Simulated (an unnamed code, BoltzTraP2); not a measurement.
# Band extrema and thermoelectric coefficients of MnO2, part 2 of 4

Wanted: the gap, valleys, effective masses and constant-relaxation-time transport of MnO2.

unnamed code; DFT LDA+U, scalar-relativistic, plane waves, PAW.

So far, gap on the ground-state mesh (eV): step 2 (a first look on a coarse mesh) 1.85.

## Step 3: Relaxation

Band edges move by tens of meV for each per cent of volume, so cell and ions are relaxed before anything is read from the bands.

File input.yaml:

```yaml
crystal:
  lattice:
    - [2.856578, 0.0, 0.0]
    - [-1.428289, 2.473869, 0.0]
    - [0.0, 0.0, 4.601374]
  atoms:
    - { symbol: Mn, position: [0.0, 0.0, 0.5], spin: 3.01 }
    - { symbol: O, position: [0.666667, 0.333333, 0.293707] }
    - { symbol: O, position: [0.333333, 0.666667, 0.706293] }
kpoints:
  mp_grid: { grid: [12, 12, 6] }
hamiltonian:
  xc: lda
  hubbard: { sites: [{ species: Mn, l: d, u_eff: 3.9 }] }
scf:
  occupations: { method: gaussian, width: 0.02 }
output:
  forces: true
  stress: true
  eigenvalues: true
  populations: true
magnetization:
  spin_polarized: true
relax:
  adjacent_minimum: "off"
  f_tol: 0.005
  max_steps: 80
  cell: { stress_tol: 0.05 }
```

On the command line:

```
$ dft run input.yaml --threads 2 --pin off --max-ram 5120MiB --backend cpu --events-out ev --progress --plain --runs-dir out
```

Numbers of over 12 decimals in the logs are rounded to 6 here.

The log of the run:

```text
[...]
Crystal: 3 atoms, lattice volume = 32.517 Å³
Basis set: ecut = 420 eV, 615 PW (Γ)
Bands: 20, of which v1, the nominal top of the filled ones, is band 14 counted from 1 (13 counted from 0)
Symmetry: 12 space group operations
[...]
k-points: 100 of 864
[...]
Starting moments: Σ|m| = 3.01 μB on 1 of 3 sites
[...]
SCF iter   1: F=—  HF=-4950.686761 eV  |F-HF|=—  |Δ(HF+E_count)|=         —  Δρ=1.52e-1 (↑1.52e-1 ↓1.20e-1)  dr2=2.61e1  dr2_m=1.86e-1  M=2.774 μB ∫|m|=2.906 μB  β_m=1.00  ethr=3.10e-3  ⟨swp⟩=5.6  Hψ=17367  notcnv=0
[...]
SCF iter   4: F=—  HF=-4948.672231 eV  |F-HF|=—  |Δ(HF+E_count)|=   1.04e-1  Δρ=9.52e-3 (↑8.03e-3 ↓9.52e-3)  dr2=2.43e-2  dr2_m=3.22e-3  M=3.000 μB ∫|m|=3.484 μB  β_m=0.30  ethr=1.96e-3  ⟨swp⟩=2.8  Hψ=6651  notcnv=0  defer=387
[...]
spin-set hold released at iteration 4 (site moments contracting): the magnetisation degrees of freedom join the quasi-Newton model from the next iteration; the mixer history was flushed
SCF iter   5: F=—  HF=-4948.762179 eV  |F-HF|=—  |Δ(HF+E_count)|=   8.99e-2  Δρ=7.15e-3 (↑5.49e-3 ↓7.15e-3)  dr2=1.80e-2  dr2_m=1.24e-3  M=3.000 μB ∫|m|=3.475 μB  β_m=0.65  ethr=8.99e-5  ⟨swp⟩=2.3  Hψ=5941  notcnv=0  defer=387
[...]
SCF iter  16: F=-4948.864507 eV  HF=-4948.864507 eV  |F-HF|=5.46e-12  |Δ(HF+E_count)|=  1.68e-10  Δρ=1.82e-7 (↑1.82e-7 ↓1.27e-7)  dr2=1.65e-12  dr2_m=5.76e-12  M=3.000 μB ∫|m|=3.403 μB  ethr=2.49e-12  ⟨swp⟩=1.1  Hψ=10669  notcnv=0
SCF 1 converged in 16 iterations: F = -4948.864507 eV  dr2 = 1.65e-12
[...]
relax step   1: F+E_penalty+E_count = -4948.86450709 eV  Δ(F+E_penalty+E_count) = +0.000e0 eV  max|allowed force component| = 3.026e-1 eV/Å  Δτ_max = 0.0000 Å  P = -3.463 GPa  Ω = 32.517 Å³  (16 SCF iters, dr2 threshold 1.00e-7 eV, accepted)
Crystal: 3 atoms, lattice volume = 31.735 Å³
[...]
Starting moments: Σ|m| = 3.01 μB on 1 of 3 sites; this step starts from the density that it was given
[...]
iter 1 solved again at ethr=7.45e-6 eV; its pass at ethr=3.10e-3 eV (dr2=2.01e-3 eV) is discarded
[...]
SCF iter   7: F=-4948.877733 eV  HF=-4948.877733 eV  |F-HF|=2.16e-8  |Δ(HF+E_count)|=   1.86e-7  Δρ=1.25e-5 (↑9.25e-6 ↓1.25e-5)  dr2=3.34e-8  dr2_m=2.20e-8  M=3.000 μB ∫|m|=3.385 μB  ethr=1.11e-9  ⟨swp⟩=3.0  Hψ=13687  notcnv=0
SCF 2 converged in 7 iterations: F = -4948.877733 eV  dr2 = 3.34e-8
relax step   2: F+E_penalty+E_count = -4948.87773325 eV  Δ(F+E_penalty+E_count) = -1.323e-2 eV  max|allowed force component| = 1.436e-1 eV/Å  Δτ_max = 0.0136 Å  P = -1.650 GPa  Ω = 31.735 Å³  energy of the carried Pulay correction = +5.191e-3 eV  (7 SCF iters, dr2 threshold 3.00e-7 eV, accepted)
Crystal: 3 atoms, lattice volume = 31.091 Å³
[...]
SCF iter   7: F=-4948.883982 eV  HF=-4948.883982 eV  |F-HF|=7.39e-9  |Δ(HF+E_count)|=   1.01e-7  Δρ=1.02e-5 (↑5.94e-6 ↓1.02e-5)  dr2=1.56e-8  dr2_m=1.33e-8  M=3.000 μB ∫|m|=3.368 μB  ethr=8.76e-10  ⟨swp⟩=3.0  Hψ=13344  notcnv=0
SCF 3 converged in 7 iterations: F = -4948.883982 eV  dr2 = 1.56e-8
relax step   3: F+E_penalty+E_count = -4948.88398185 eV  Δ(F+E_penalty+E_count) = -6.249e-3 eV  max|allowed force component| = 5.155e-4 eV/Å  Δτ_max = 0.0109 Å  P = +0.091 GPa  Ω = 31.091 Å³  energy of the carried Pulay correction = +9.566e-3 eV  (7 SCF iters, dr2 threshold 3.00e-7 eV, accepted)
[... from here on, the SCF cycles and remarks between the steps are left out ...]
relax step   4: F+E_penalty+E_count = -4948.88310548 eV  Δ(F+E_penalty+E_count) = +8.764e-4 eV  max|allowed force component| = 2.297e-3 eV/Å  Δτ_max = 0.0040 Å  P = -0.045 GPa  Ω = 31.229 Å³  energy of the carried Pulay correction = +8.626e-3 eV  (5 SCF iters, dr2 threshold 5.72e-8 eV, accepted)
relax step   5: F+E_penalty+E_count = -4948.88314078 eV  Δ(F+E_penalty+E_count) = -3.530e-5 eV  max|allowed force component| = 3.566e-4 eV/Å  Δτ_max = 0.0000 Å  P = -0.008 GPa  Ω = 31.224 Å³  energy of the carried Pulay correction = +8.661e-3 eV  (5 SCF iters, dr2 threshold 7.69e-9 eV, accepted)
relax step   6: F+E_penalty+E_count = -4948.87641869 eV  Δ(F+E_penalty+E_count) = +6.722e-3 eV  max|allowed force component| = 3.737e-4 eV/Å  Δτ_max = 0.0000 Å  P = -0.375 GPa  Ω = 31.224 Å³  stress off target by 5.30e-1 GPa  SCF on the basis re-selected at this cell (its energy is not comparable with the rows above)  (7 SCF iters)
relax step   7: F+E_penalty+E_count = -4948.88009840 eV  Δ(F+E_penalty+E_count) = -3.680e-3 eV  max|allowed force component| = 2.723e-3 eV/Å  Δτ_max = 0.0132 Å  P = -0.046 GPa  Ω = 30.790 Å³  energy of the carried Pulay correction = +3.044e-3 eV  (6 SCF iters, dr2 threshold 3.00e-7 eV, accepted)
relax step   8: F+E_penalty+E_count = -4948.87988671 eV  Δ(F+E_penalty+E_count) = +2.117e-4 eV  max|allowed force component| = 4.744e-4 eV/Å  Δτ_max = 0.0012 Å  P = -0.006 GPa  Ω = 30.822 Å³  energy of the carried Pulay correction = +2.819e-3 eV  (5 SCF iters, dr2 threshold 1.98e-8 eV, accepted)
relax step   9: F+E_penalty+E_count = -4948.87720695 eV  Δ(F+E_penalty+E_count) = +2.680e-3 eV  max|allowed force component| = 4.263e-4 eV/Å  Δτ_max = 0.0000 Å  P = -0.087 GPa  Ω = 30.822 Å³  stress off target by 1.68e-1 GPa  SCF on the basis re-selected at this cell (its energy is not comparable with the rows above)  (7 SCF iters)
relax step  10: F+E_penalty+E_count = -4948.87814433 eV  Δ(F+E_penalty+E_count) = -9.374e-4 eV  max|allowed force component| = 1.492e-5 eV/Å  Δτ_max = 0.0037 Å  P = +0.006 GPa  Ω = 30.701 Å³  energy of the carried Pulay correction = +8.756e-4 eV  (5 SCF iters, dr2 threshold 7.02e-8 eV, accepted)
[...]
SCF iter   7: F=-4948.877224 eV  HF=-4948.877224 eV  |F-HF|=9.09e-13  |Δ(HF+E_count)|=  4.55e-12  Δρ=1.08e-7 (↑9.26e-8 ↓1.08e-7)  dr2=2.57e-12  dr2_m=1.89e-12  M=3.000 μB ∫|m|=3.367 μB  ethr=1.00e-12  ⟨swp⟩=4.1  Hψ=16678  notcnv=0
SCF 11 converged in 7 iterations: F = -4948.877224 eV  dr2 = 2.57e-12
relax step  11: F+E_penalty+E_count = -4948.87722356 eV  Δ(F+E_penalty+E_count) = +9.208e-4 eV  max|allowed force component| = 3.848e-5 eV/Å  Δτ_max = 0.0000 Å  P = -0.010 GPa  Ω = 30.701 Å³  stress off target by 4.43e-2 GPa  SCF on the basis re-selected at this cell (its energy is not comparable with the rows above)  (7 SCF iters)
[...]
SCF converged after 7 iterations
Magnetization: 3.0000 μB (15.0000 up, 12.0000 down)
Absolute magnetization: 3.3686 μB (∫|ρ↑−ρ↓|, with the PAW one-centre terms)
[...]
Per-site moments (μB) at R_I (Å): [(2.712843, 0.780574), (-0.074397, 0.780574), (-0.074397, 0.780574)]
Free energy (F): -4948.877224 eV
[...]
Internal energy: -4948.877224 eV  (E = F + TS)
E sigma→0 (E₀):  -4948.877224 eV
Fermi energy:    8.891773 eV
[...]
--- Forces (eV/Å), atoms counted from 1 ---
  atom   1  Mn     0.00000000    -0.00000000     0.00000000
  atom   2  O      0.00000000    -0.00000000    -0.00003848
  atom   3  O     -0.00000000     0.00000000     0.00003848
  max |Σ_I F_I| component: 6.78e-21 eV/Å
--- Stress (GPa, compression-positive) ---
        0.006991       0.000000       0.000000
        0.000000       0.006991      -0.000000
        0.000000      -0.000000      -0.044339
  P = ⅓ Tr σ = -0.0101 GPa (-0.101 kbar)
--- Band table (eV; the first three rows and the last of 200) ---
  k-point 0 ↑: bands = [... 10 lower, 4.3058, 7.2091, 7.2216, 7.2216, 7.7174, 11.2091, 11.2091, 15.7508, ... 2 higher]
  k-point 1 ↑: bands = [... 10 lower, 4.3026, 6.8704, 7.2021, 7.2021, 7.7853, 11.2322, 11.2322, 16.1323, ... 2 higher]
  k-point 2 ↑: bands = [... 10 lower, 4.2962, 6.2588, 7.1631, 7.1631, 7.8304, 11.2782, 11.2782, 17.0501, ... 2 higher]
  k-point 99 ↓: bands = [... 10 lower, 5.9885, 5.9885, 10.8831, 11.4149, 11.4149, 12.7745, 12.7745, 20.9155, ... 2 higher]
Occupation matrices written to <dir>
--- Relaxed structure (8 steps of the walk, 8 accepted, 3 SCFs on fresh bases) ---
  F+E_penalty+E_count = -4948.87722356 eV   max|allowed force component| = 3.848e-5 eV/Å   (the final SCF, on the basis selected at the relaxed cell)
  cell:  # Å, volume = 30.7009 Å³
    - [2.849707, 0, -1.1353033796573388e-17]
    - [-1.424853, 2.467918, 5.676516898286695e-18]
    - [-1.8287459945533005e-17, 0, 4.365364]
  atoms:
    - { symbol: Mn, position: [0, 0, 0.5] }
    - { symbol: O, position: [0.666667, 0.333333, 0.285859] }
    - { symbol: O, position: [0.333333, 0.666667, 0.714141] }
--- Löwdin populations: 3 sites ---
  site symbol       q [e]    m [muB]
     0     Mn     13.6106     3.1094
     1      O      6.6335    -0.0664
     2      O      6.6335    -0.0664
  spilling = 0.004529 (of n_electrons = 27.000000)
```

Run time: 48 s. Hardware: 2 threads of Arm Neoverse V2, shared host; peak memory 0.42 GiB; 91 s of CPU time.

The steps of the relaxation:

```csv
step,energy less that of the first step (eV),largest force component (eV/Å),pressure (GPa),volume (Å³)
1,0.0000,0.3026,-3.46,32.52
2,-0.0132,0.1436,-1.65,31.74
3,-0.0195,0.0005,0.09,31.09
4,-0.0186,0.0023,-0.04,31.23
5,-0.0186,0.0004,-0.01,31.22
6*,-0.0119,0.0004,-0.38,31.22
7,-0.0156,0.0027,-0.05,30.79
8,-0.0154,0.0005,-0.01,30.82
9*,-0.0127,0.0004,-0.09,30.82
10,-0.0136,0.0000,0.01,30.70
11*,-0.0127,0.0000,-0.01,30.70
```

Relaxation steps marked * repeat the geometry before them on a plane-wave basis chosen anew for their cell, so energy and pressure can jump there.

Forces are held to the 12 operations that the run works with; a distortion that breaks them can't arise in this run.

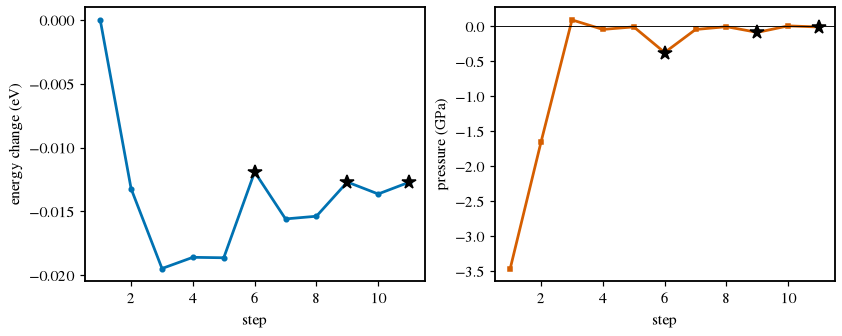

Energy and pressure along the relaxation. Stars mark steps on a basis chosen anew.

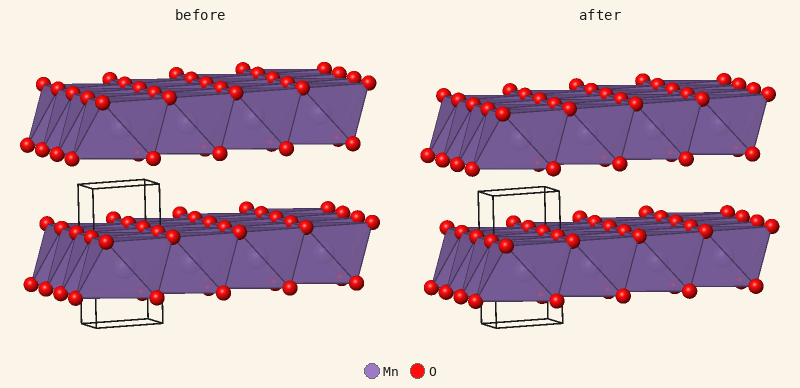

The structure before and after the relaxation, drawn at the same scale.

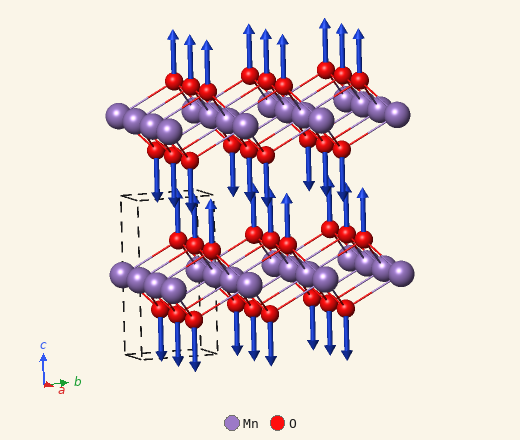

Displacements in the relaxation, exaggerated, measured against the changing cell; the longest in the cell stands for 0.03 Å. 3×3×2 cells are drawn. Some periodic images of atoms are drawn too.

```csv
"conventional cell, symmetrised",before,after,change
a (Å),2.857,2.850,-0.2 %
b (Å),2.857,2.850,-0.2 %
c (Å),4.601,4.365,-5.1 %
volume (Å³/atom),10.84,10.23,-5.6 %
```

The atoms that moved most (Å, as changes of fractional coordinates times the final cell):

```csv
atom,dx,dy,dz,length
O2,0.000,0.000,-0.034,0.034
O3,0.000,0.000,0.034,0.034
```

Final coordinates:

```xyz
3
Lattice="2.8497 0.0000 0.0000 -1.4249 2.4679 0.0000 0.0000 0.0000 4.3654" Properties=species:S:1:pos:R:3 pbc="T T T"
Mn    0.0000    0.0000    2.1827
O     1.4249    0.8226    1.2479
O     0.0000    1.6453    3.1175
```

This step gave:

```yaml
free_energy: -4948.8772 eV
magnetization: 3.000 μB
absolute_magnetization: 3.369 μB
site_moments: 2.713, -0.07440, -0.07440 μB
pressure: -0.01012 GPa
energy_per_atom: -1649.6257 eV
volume_per_atom: 10.23 Å³
gap_by_spin: 1.741, 2.652 eV
vbm_k: 0.08333, 0.08333, -0.5
cbm_k: 0, 0.3333, 0.3333
gap_on_the_ground_state_mesh: 1.741 eV
direct_gap_on_the_ground_state_mesh: 1.933 eV
```

The relaxation ends with a largest force component of 3.8e-5 eV/Å and a pressure of -0.01 GPa.

## Step 4: Tight relaxation

The runs that follow take small differences, which need a base closer to rest than an ordinary relaxation gives.

input.yaml, the sections that differ from step 3:

```yaml
crystal:
  lattice:
    - [2.8497066116, 0.0, 0.0]
    - [-1.4248533058, 2.467918319, 0.0]
    - [0.0, 0.0, 4.3653641271]
  atoms:
    - { symbol: Mn, position: [0.0, 0.0, 0.5], spin: 2.98 }
    - { symbol: O, position: [0.6666666667, 0.3333333333, 0.2858591927] }
    - { symbol: O, position: [0.3333333333, 0.6666666667, 0.7141408073] }
relax:
  adjacent_minimum: "off"
  f_tol: 0.001
  max_steps: 60
  cell: { stress_tol: 0.01 }
# kpoints, hamiltonian, scf, output, magnetization: as in step 3
```

The log of the run:

```text
[...]
Crystal: 3 atoms, lattice volume = 30.701 Å³
Basis set: ecut = 420 eV, 603 PW (Γ)
Bands: 19, of which v1, the nominal top of the filled ones, is band 14 counted from 1 (13 counted from 0)
Symmetry: 12 space group operations
[...]
k-points: 100 of 864
[...]
Starting moments: Σ|m| = 2.98 μB on 1 of 3 sites
[...]
- [-5.469183225731399e-19, 0, 4.360179]
  atoms:
    - { symbol: Mn, position: [0, 0, 0.5] }
    - { symbol: O, position: [0.666667, 0.333333, 0.285632] }
    - { symbol: O, position: [0.333333, 0.666667, 0.714368] }
--- Löwdin populations: 3 sites ---
  site symbol       q [e]    m [muB]
     0     Mn     13.6107     3.1097
     1      O      6.6335    -0.0665
     2      O      6.6335    -0.0665
  spilling = 0.004529 (of n_electrons = 27.000000)
[key lines of the parts left out:]
SCF converged after 9 iterations
Magnetization: 3.0000 μB (15.0000 up, 12.0000 down)
Free energy (F): -4948.877287 eV
Fermi energy:    8.909890 eV
P = ⅓ Tr σ = -0.0038 GPa (-0.038 kbar)
```

The job ended after 26 s (2 threads; peak memory 0.42 GiB).

Step by step:

```csv
step,energy less that of the first step (eV),largest force component (eV/Å),pressure (GPa),volume (Å³)
1,0.0000,0.0001,-0.01,30.70
2,-0.0002,0.0003,0.01,30.68
3,-0.0002,0.0001,0.00,30.68
4*,-0.0001,0.0001,-0.01,30.68
5,-0.0002,0.0001,0.00,30.67
6*,-0.0001,0.0001,0.00,30.67
```

Relaxation steps marked * repeat the geometry before them on a plane-wave basis chosen anew for their cell, so energy and pressure can jump there.

The run keeps the 12 symmetry operations that it works with, so distortions that break them were not tested.

```csv
"conventional cell, symmetrised",before,after,change
a (Å),2.850,2.850,+0.0 %
b (Å),2.850,2.850,+0.0 %
c (Å),4.365,4.360,-0.1 %
volume (Å³/atom),10.23,10.22,-0.1 %
```

The relaxed structure:

```
Mn O
1.0
     2.84988    0.00000    0.00000
    -1.42494    2.46806    0.00000
     0.00000    0.00000    4.36018
Mn O
1 2
Cartesian
  0.0000 0.0000 2.1801
  1.4249 0.8227 1.2454
  0.0000 1.6454 3.1148
```

This step gave:

```yaml
free_energy: -4948.8773 eV
site_moments: 2.713, -0.07449, -0.07449 μB
pressure: -0.003823 GPa
energy_per_atom: -1649.6258 eV
volume_per_atom: 10.22 Å³
gap_by_spin: 1.737, 2.648 eV
gap_on_the_ground_state_mesh: 1.737 eV
direct_gap_on_the_ground_state_mesh: 1.930 eV
```

The value for the gap on the ground-state mesh stays at 1.74 eV, as in step 3 (changed since: other starting moments and other force threshold).

## Step 5: Bands over the whole zone

Transport needs the bands over the whole zone. They are solved at fixed density on 18×18×10 points, with empty bands.

File input.yaml:

```yaml
crystal:
  lattice:
    - [2.8498756713, 0.0, 0.0]
    - [-1.4249378357, 2.468064729, 0.0]
    - [0.0, 0.0, 4.3601789482]
  atoms:
    - { symbol: Mn, position: [0.0, 0.0, 0.5], spin: 2.98 }
    - { symbol: O, position: [0.6666666667, 0.3333333333, 0.2856320059] }
    - { symbol: O, position: [0.3333333333, 0.6666666667, 0.7143679941] }
kpoints:
  mp_grid: { grid: [12, 12, 6] }
  band_path:
    path:
      - [[0.0, 0.0, 0.0], [0.5, 0.0, 0.0], [0.33333333, 0.33333333, 0.0], [0.0, 0.0, 0.0], [0.0, 0.0, 0.5], [0.5, 0.0, 0.5], [0.33333333, 0.33333333, 0.5], [0.0, 0.0, 0.5]]
      - [[0.5, 0.0, 0.5], [0.5, 0.0, 0.0]]
      - [[0.33333333, 0.33333333, 0.5], [0.33333333, 0.33333333, 0.0]]
    npoints: 8
hamiltonian:
  xc: lda
  hubbard: { sites: [{ species: Mn, l: d, u_eff: 3.9 }] }
scf:
  occupations: { method: gaussian, width: 0.01 }
  n_extra_bands: 9
output:
  eigenvalues: true
  populations: true
  boltztrap: { nscf_kmesh: [18, 18, 10] }
magnetization:
  spin_polarized: true
checkpoint:
  read: start.run
  write: ck
  compress: false
  write_wavefunctions: false
  write_every: 100000
```

The log of the run:

```text
[...]
Crystal: 3 atoms, lattice volume = 30.668 Å³
Basis set: ecut = 420 eV, 591 PW (Γ)
Bands: 23, of which v1, the nominal top of the filled ones, is band 14 counted from 1 (13 counted from 0)
Symmetry: 12 space group operations
[...]
k-points: 100 of 864
[...]
Stability of the state it starts from, as read at its close in the collinear treatment: not read negative (Ritz values of 1 − χ₀K, real part plus size of imaginary part, from 0.53 to 1.4, by its mixing steps under the symmetry group of the SCF that read it); its run was given moments
[...]
SCF iter   2: F=-4948.877287 eV  HF=-4948.877287 eV  |F-HF|=4.27e-11  |Δ(HF+E_count)|=   1.58e-8  Δρ=2.44e-7 (↑2.05e-7 ↓2.44e-7)  dr2=4.97e-11  dr2_m=1.95e-13  M=3.000 μB ∫|m|=3.367 μB  ethr=1.00e-12  ⟨swp⟩=5.0  Hψ=14258  notcnv=0
SCF 1 converged in 2 iterations: F = -4948.877287 eV  dr2 = 4.97e-11
[...]
NSCF: frozen V_eff on 75 k-points
[...]
SCF converged after 2 iterations
Magnetization: 3.0000 μB (15.0000 up, 12.0000 down)
Absolute magnetization: 3.3689 μB (∫|ρ↑−ρ↓|, with the PAW one-centre terms)
[...]
Per-site moments (μB) at R_I (Å): [(2.712992, 0.780584), (-0.074489, 0.780584), (-0.074489, 0.780584)]
Free energy (F): -4948.877287 eV
[...]
Internal energy: -4948.877287 eV  (E = F + TS)
E sigma→0 (E₀):  -4948.877287 eV
Fermi energy:    8.909886 eV
[...]
--- Band table (eV; the first three rows and the last of 200) ---
  k-point 0 ↑: bands = [... 10 lower, 4.3237, 7.2262, 7.2404, 7.2404, 7.7422, 11.2263, 11.2263, 15.7729, ... 5 higher]
  k-point 1 ↑: bands = [... 10 lower, 4.3204, 6.8880, 7.2199, 7.2199, 7.8068, 11.2496, 11.2496, 16.1552, ... 5 higher]
  k-point 2 ↑: bands = [... 10 lower, 4.3140, 6.2745, 7.1804, 7.1804, 7.8505, 11.2962, 11.2962, 17.0740, ... 5 higher]
  k-point 99 ↓: bands = [... 10 lower, 6.0081, 6.0081, 10.9015, 11.4329, 11.4329, 12.7931, 12.7931, 20.9324, ... 5 higher]
Occupation matrices written to <dir>
--- Löwdin populations: 3 sites ---
  site symbol       q [e]    m [muB]
     0     Mn     13.6107     3.1097
     1      O      6.6335    -0.0665
     2      O      6.6335    -0.0665
  spilling = 0.004529 (of n_electrons = 27.000000)
```

Elapsed: 12 s, on 2 threads; peak memory 0.49 GiB.

The electronic bands at the labelled points (eV, zero at the Fermi level of the run; # counts the bands kept):

```csv
point,up #5,up #6,up #7,up #8,down #3,down #5,down #6,down #7
Γ,-1.67,-1.17,2.32,2.32,-1.75,-1.23,1.54,1.54
M,-2.83,-2.20,1.51,2.25,-3.40,-2.84,1.73,2.24
K,-1.90,-1.90,1.25,1.25,-3.21,-2.97,1.87,2.51
Γ,-1.67,-1.17,2.32,2.32,-1.75,-1.23,1.54,1.54
A,-1.75,-1.05,2.41,2.41,-3.01,-1.83,1.52,1.52
L,-2.54,-1.89,1.55,2.10,-3.20,-1.89,1.74,2.23
H,-2.21,-2.21,1.70,1.70,-3.45,-2.90,1.99,2.52
A,-1.75,-1.05,2.41,2.41,-3.01,-1.83,1.52,1.52
jump to L,-2.54,-1.89,1.55,2.10,-3.20,-1.89,1.74,2.23
M,-2.83,-2.20,1.51,2.25,-3.40,-2.84,1.73,2.24
jump to H,-2.21,-2.21,1.70,1.70,-3.45,-2.90,1.99,2.52
K,-1.90,-1.90,1.25,1.25,-3.21,-2.97,1.87,2.51
```

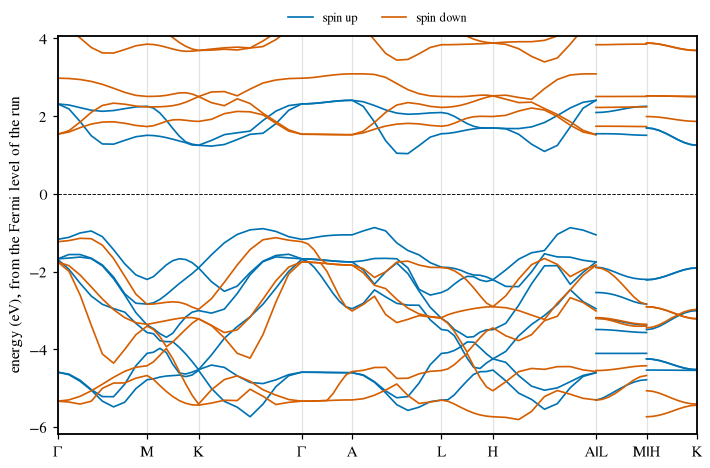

Electronic bands along the path; the two colours are the two spins.

No band crosses the Fermi level on this path.

[end of part 2 of 4]

[Launcher and loader lines and one remark on files are left out of these logs.]

[Logs are printed without paths, hosts, clocks, repeated set-up lines and the standing remarks that a program may print on its own settings, such as how far it seeks lower states.]

[Hosts, paths, dates, database ids (printed as entryN), source tags and the programs' standing remarks are cut or masked in the printed files.]
